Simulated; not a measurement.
## Single-point calculation of ZrTiN2

ZrTiN2 (4 atoms in the cell), computed with DFT PBE, scalar-relativistic, plane waves, PAW, no spin polarisation.

The structure derives from a Materials Project entry. Figures and captions count atoms from 1; the log counts them from 0 in places.

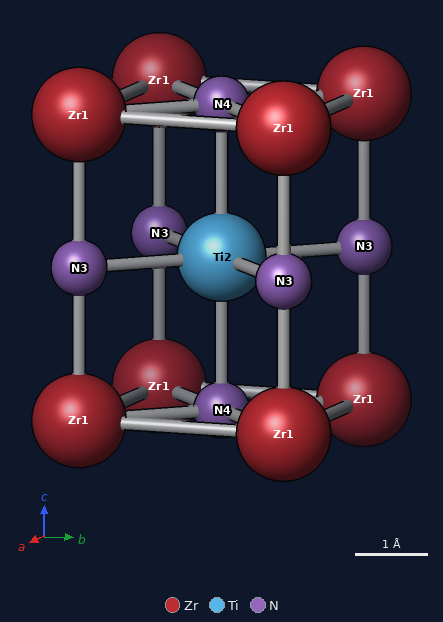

Figure 1. The input geometry (ball-and-stick view of the cell of the calculation, seen slightly off an axis; atoms are numbered from 1 in the order of the input).

## The input
```yaml
crystal:
  lattice:
    - [3.0942607638, 0.0, 0.0]
    - [0.0, 3.0942607638, 0.0]
    - [0.0, 0.0, 4.3686239244]
  atoms:
    - { symbol: Zr, position: [0.0, 0.0, 0.0] }
    - { symbol: Ti, position: [0.5, 0.5, 0.5] }
    - { symbol: "N", position: [0.0, 0.0, 0.5] }
    - { symbol: "N", position: [0.5, 0.5, 0.0] }
basis:
  ecutwfc: 500
  fft_grid_basis: typed
kpoints:
  mp_grid: { grid: [10, 10, 6] }
hamiltonian:
  xc: pbe
  pseudopotentials: { kind: paw }
scf:
  occupations: { method: gaussian, width: 0.05 }
output:
  forces: true
  stress: true
  eigenvalues: true
  bader: true
  write_density: true
  volumetric_format: npy
  elf: true
```

Launch command:
```bash
dft run input.yaml --threads 1 --pin off --max-ram 2560MiB --backend cpu --events-out ev --progress --plain --runs-dir out
```

## What the program printed
```
Engine: dft, aarch64-unknown-linux-gnu
Pseudopotentials: kind: paw
Pseudopotential: Zr, paw, valence charge 12, recommended cutoff 420 eV (normal), Zr.paw
Pseudopotential: Ti, paw, valence charge 12, recommended cutoff 420 eV (normal), Ti.paw
Pseudopotential: N, paw, valence charge 5, recommended cutoff 420 eV (normal), N.paw
Functional definition: PBE
  parameter kappa = 0.804
  parameter beta = 0.06672455060314922
  exchange = pbe_x(kappa = kappa, mu = beta*pi^2/3)
  correlation = pbe_c(beta = beta)
Crystal: 4 atoms, lattice volume = 41.827 Å³
Basis set: ecut = 500 eV, 1055 PW (Γ), exchange–correlation on 48×48×64 points (8 copies of the dense FFT grid, shifted against one another)
Bands: 21, of which v1, the nominal top of the filled ones, is band 17 counted from 1 (16 counted from 0)
Symmetry: 16 space group operations
Space group: P4/mmm (ITA 123), of the structure as read, at distance tolerance 3.5e-5 Å
k-points: 84 of 600
Non-local potential: Zr, projectors of the file, l = 0: 3, l = 1: 2, l = 2: 2, l = 3: 2
Non-local potential: Ti, projectors of the file, l = 0: 3, l = 1: 2, l = 2: 3, l = 3: 1
Non-local potential: N, projectors of the file, l = 0: 2, l = 1: 2, l = 2: 1
PAW form: soft (Blöchl's): semilocal exchange-correlation on the pseudo side does not see the compensation charge
PAW one-centre angular grid: Zr, 590 points (default); XC on 64 Gauss nodes
PAW one-centre angular grid: Ti, 590 points (default); XC on 64 Gauss nodes
PAW one-centre angular grid: N, 110 points (default); XC on 64 Gauss nodes
Initial density: superposition of atomic densities (neutral atoms: chi_scale 0, normalization atom), corrected by the library's trained network
Initial wavefunctions: pseudopotential atomic-orbital guess
Functional: x = pbe(κ = 0.804, μ = 0.2195149727645171), c = pbe(β = 0.06672455060314922)
SCF iter   1: F=—  HF=-7458.035213 eV  |F-HF|=—  |Δ(HF+E_count)|=         —  Δρ=4.44e-3  dr2=1.79e-2  ethr=1.77e-3  ⟨swp⟩=4.8  Hψ=7589  notcnv=0
preconditioner: auto → Kerker (q_TF=auto, 2.636 Å⁻¹)  [metal: Δε(μ)=0.023 eV  Ē_g=13.709 eV  σ=0.050 eV  W_gap=0.25  n_scr=14 (ndim 8)  ℏωp=28.1 eV  f_vac=0.000  D(μ)=1.66/eV (n_scr^D=14)]
SCF iter   2: F=—  HF=-7458.032423 eV  |F-HF|=—  |Δ(HF+E_count)|=   2.79e-3  Δρ=2.21e-3  dr2=5.22e-3  ethr=5.28e-5  ⟨swp⟩=2.0  Hψ=2694  notcnv=0  defer=9
SCF iter   3: F=—  HF=-7458.031624 eV  |F-HF|=—  |Δ(HF+E_count)|=   8.00e-4  Δρ=4.60e-4  dr2=9.08e-5  ethr=1.54e-5  ⟨swp⟩=2.0  Hψ=2013  notcnv=0  defer=9
SCF iter   4: F=—  HF=-7458.031648 eV  |F-HF|=—  |Δ(HF+E_count)|=   2.38e-5  Δρ=1.43e-4  dr2=2.09e-5  ethr=2.67e-7  ⟨swp⟩=2.4  Hψ=2935  notcnv=0  defer=7
SCF iter   5: F=—  HF=-7458.031644 eV  |F-HF|=—  |Δ(HF+E_count)|=   3.99e-6  Δρ=4.07e-5  dr2=6.37e-7  ethr=6.13e-8  ⟨swp⟩=2.2  Hψ=2243  notcnv=0  defer=8
SCF iter   6: F=-7458.031644 eV  HF=-7458.031644 eV  |F-HF|=1.97e-8  |Δ(HF+E_count)|=   6.52e-8  Δρ=1.10e-5  dr2=4.14e-8  ethr=2.94e-10  ⟨swp⟩=6.2  Hψ=7743  notcnv=0
SCF 1 converged in 6 iterations: F = -7458.031644 eV  dr2 = 4.14e-8
  greatest PAW one-centre occupation: 0.999 electrons in one spin orbital (limit 2), on the Ti atom at site 1 (counted from 0), in its partial waves of l = 0
SCF converged after 6 iterations
Free energy (F): -7458.031644 eV
Harris-Foulkes:  -7458.031644 eV  (|F-HF|=1.97e-8)
Internal energy: -7458.028991 eV  (E = F + TS)
E sigma→0 (E₀):  -7458.030317 eV
Entropy (-TS):   -0.002652 eV (-0.663 meV/atom)
Fermi energy:    18.016351 eV
--- Per-component energies (eV) ---
  E_band       = -96.348078
  E_kinetic    = 880.052161
  E_local      = -1392.207762  (includes V_loc(G=0)·N_el)
  E_nonlocal   = 175.320977
  E_hartree    = 501.278977
  E_xc         = -385.713890
  E_vxc        = -474.382390  (∫ρ·V_xc dr)
  E_paw        = -4255.065897  (= ΣΔE_a)
  E_vpaw       = -287.691091  (= ΣTr[D̂ρ^β])
  E_aug_tail   = 0.000149  (compensation charges beyond the density's cutoff)
  E_ewald      = -2981.693706
  E_smearing   = -0.002652  (= −TS)
  E_closure    = 0.000000  (closes the sum)
  Σ components = -7458.031644   (vs F -7458.031644, Δ=0.00e0)
--- Forces (eV/Å), atoms counted from 1 ---
  atom   1  Zr    -0.00000000    -0.00000000     0.00000000
  atom   2  Ti     0.00000000     0.00000000     0.00000000
  atom   3  N     -0.00000000     0.00000000     0.00000000
  atom   4  N      0.00000000     0.00000000     0.00000000
  max |Σ_I F_I| component: 3.19e-29 eV/Å
--- Stress (GPa, compression-positive) ---
       14.030134       0.000000       0.000000
        0.000000      14.030134       0.000000
        0.000000       0.000000      15.616382
  P = ⅓ Tr σ = 14.5589 GPa (145.589 kbar)
--- Band table (eV; the first three rows and the last of 84) ---
  k-point 0: bands = ["-39.8598", "-31.0832", "-16.1546", "-16.0598", "-16.0598", "-9.3608", "-8.9417", "-8.9417", "1.2587", "2.0982", "12.9151", "14.6044", "14.8251", "14.8251", "15.5783", "15.5783", "15.6555", "17.4514", "17.4514", "17.4826", "18.6949"]
  k-point 1: bands = ["-39.8597", "-31.0834", "-16.1538", "-16.0592", "-16.0592", "-9.4018", "-8.9423", "-8.9423", "1.4495", "2.2090", "12.5564", "14.4603", "14.7463", "14.7559", "14.7559", "15.2669", "15.2669", "17.2212", "17.9918", "17.9918", "18.7339"]
  k-point 2: bands = ["-39.8594", "-31.0838", "-16.1522", "-16.0582", "-16.0582", "-9.4818", "-8.9436", "-8.9436", "1.8310", "2.4760", "11.9280", "12.7869", "14.6022", "14.6022", "14.8872", "14.8872", "15.1504", "16.5930", "18.8178", "18.9303", "18.9303"]
  k-point 83: bands = ["-39.8156", "-30.9118", "-16.2558", "-16.2558", "-16.1085", "-9.6744", "-9.6744", "-9.3073", "2.1821", "3.2926", "12.2013", "12.2013", "12.4757", "12.5054", "13.6814", "13.6814", "18.5481", "18.5481", "19.7462", "19.7462", "20.0283"]
--- Bader charges: 4 sites ---
  site symbol  charge [e]  shift [e]
     0     Zr      1.9781     0.0003
     1     Ti      1.6615     0.0005
     2      N     -1.8070     0.0004
     3      N     -1.8326     0.0004
  estimated error of the sums over rays = 8.4e-4 e
```

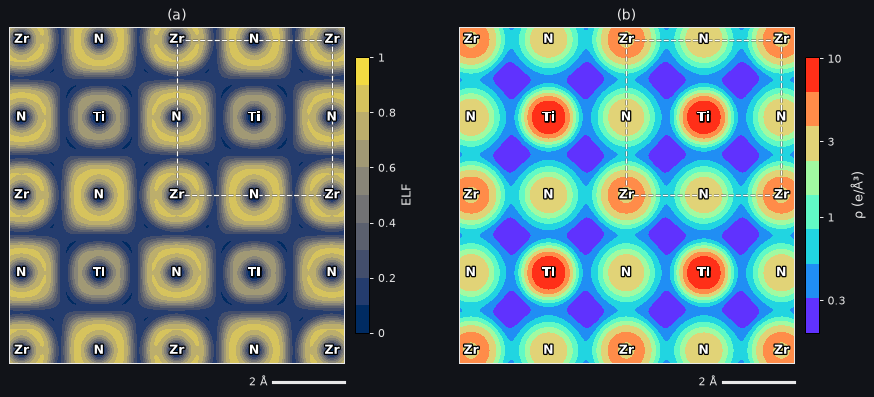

Figure 2. (a) electron localisation function; (b) valence charge density (pseudo) on the (11̄0) plane of the conventional cell. Atoms in the plane: Zr, Ti and N. Zr–N (2.18 Å): the density is about 0.58 e/Å³ at the midpoint; the ELF peaks at about 0.85 in the valence shell of N, 0.6 Å from its nucleus, and drops to about 0.20 between the two atoms; a polar contact without a shared pair, in a metal. Ti–N (2.18 Å): ρ is about 0.44 e/Å³ halfway; the ELF is about 0.20 at the midpoint; a polar contact without a shared pair, in a metal. Away from the nuclei the density in this plane falls to 0.19 e/Å³ at its lowest. The strong features right at Zr and Ti lie inside the PAW spheres (semicore, d or f shells) and say nothing about bonding. The fields are those of the smooth PAW valence density.

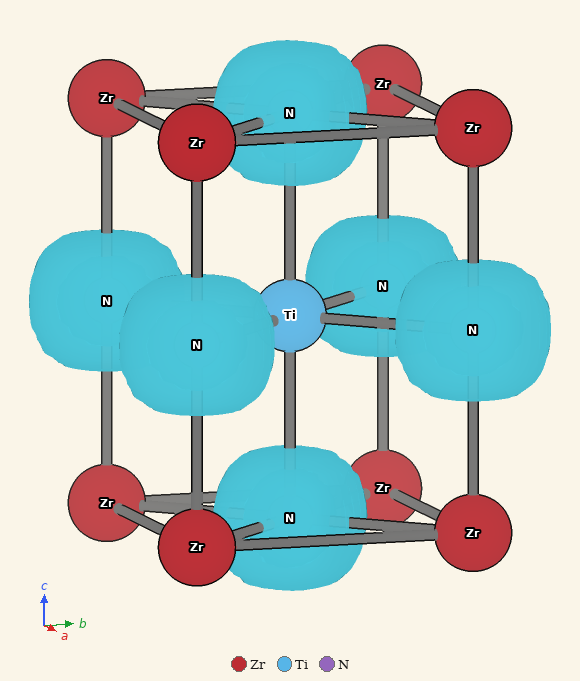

Figure 3. Isosurface of the electron localisation function at 0.75 (cyan), seen slightly off an axis. Only the valence region is drawn (cores and ρ < 0.01 e/Å³ removed). Sticks mark near contacts. The outline is the cell set on symmetry axes. Along the contacts the grid gives the following. Zr–N (2.18 Å): the ELF peaks at about 0.85 in the valence shell of N, 0.6 Å from its nucleus, and drops to about 0.20 between the two atoms; a polar contact without a shared pair, in a metal. Ti–N (2.18 Å): the ELF is about 0.20 at the midpoint (no shared pair; the contact is polar).

## Results in brief

```tsv
quantity	value
outcome	converged
space group (tolerance 0.01 Å)	P4/mmm (123)
electrons treated	34
free energy	−7458.0316 eV
Fermi energy	18.016 eV
gap on the k-point mesh	none (metallic)
pressure	14.56 GPa
largest force (length of the vector)	under 0.001 eV/Å
hardware	1 thread of Arm Neoverse V1, 112 GiB of memory available, shared host
wall time	35 s
peak memory	0.39 GiB
```

## Remarks

The cell is under a pressure of 14.6 GPa at this level, so it is not at its equilibrium volume.
